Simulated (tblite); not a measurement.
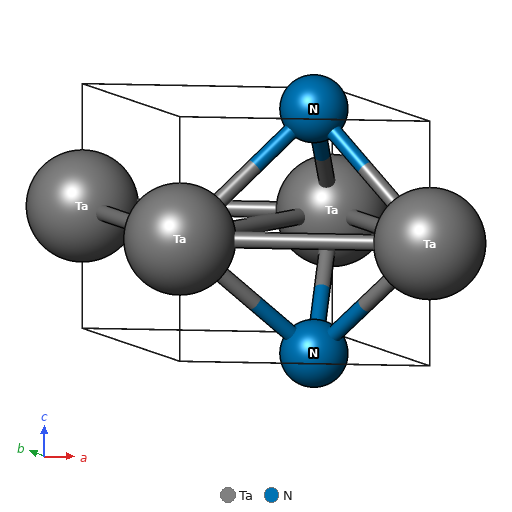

System: TaN, space group P-6m2 (No. 187). The picture shows the conventional cell.

The given structure:
```
CELL_PARAMETERS angstrom
2.93800 0.00000 0.00000
-1.46900 2.54438 0.00000
0.00000 0.00000 2.88300
ATOMIC_POSITIONS crystal
Ta 0.00000 0.00000 0.50000
N 0.66667 0.33333 0.00000
```

Computed with tblite 0.8.0: tight-binding or semiempirical theory, no spin polarisation; energies at scaled volumes of the given cell, shape and fractions fixed, counted from the fit's minimum, third-order Birch-Murnaghan fit. Level: GFN1-xTB.

- k mesh: 1×1×1
- occupations: Fermi–Dirac
- smearing width: 0.05 eV
- potentials: the method's own minimal valence basis
- program settings: supercell 4,4,4

Predict the energy against volume. The volume takes the values 10.13, 10.34, 10.56, 10.78, 10.99, 11.21, 11.42 Å³/atom.

A third-order Birch–Murnaghan fit gives V0 = 10.60 Å³/atom, B0 = 210 GPa and B′ = 5.6. The energy is 15.43 meV/atom at volume 10.13 Å³/atom and 35.12 meV/atom at 11.42 Å³/atom; the lowest computed point is at volume 10.56 Å³/atom (0.12 meV/atom).

| volume (Å³/atom) | energy (meV/atom) |
| --- | --- |
| 10.13 | 15.43 |
| 10.34 | 4.38 |
| 10.56 | 0.12 |
| 10.78 | 1.77 |
| 10.99 | 8.56 |
| 11.21 | 19.87 |
| 11.42 | 35.12 |

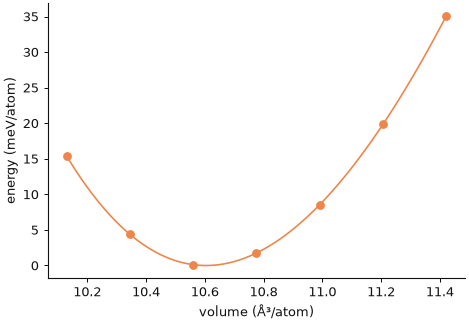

Limits of the calculation: gamma point supercell; shape and atomic fractions are frozen while scaling, which makes layered, chain and framework solids too stiff.

Time and hardware: 7 timed runs behind this took 9.4 to 68 s of wall time each (median 9.7 s), on one thread of Arm Neoverse V2. The hosts were shared with other jobs, which can slow a run.
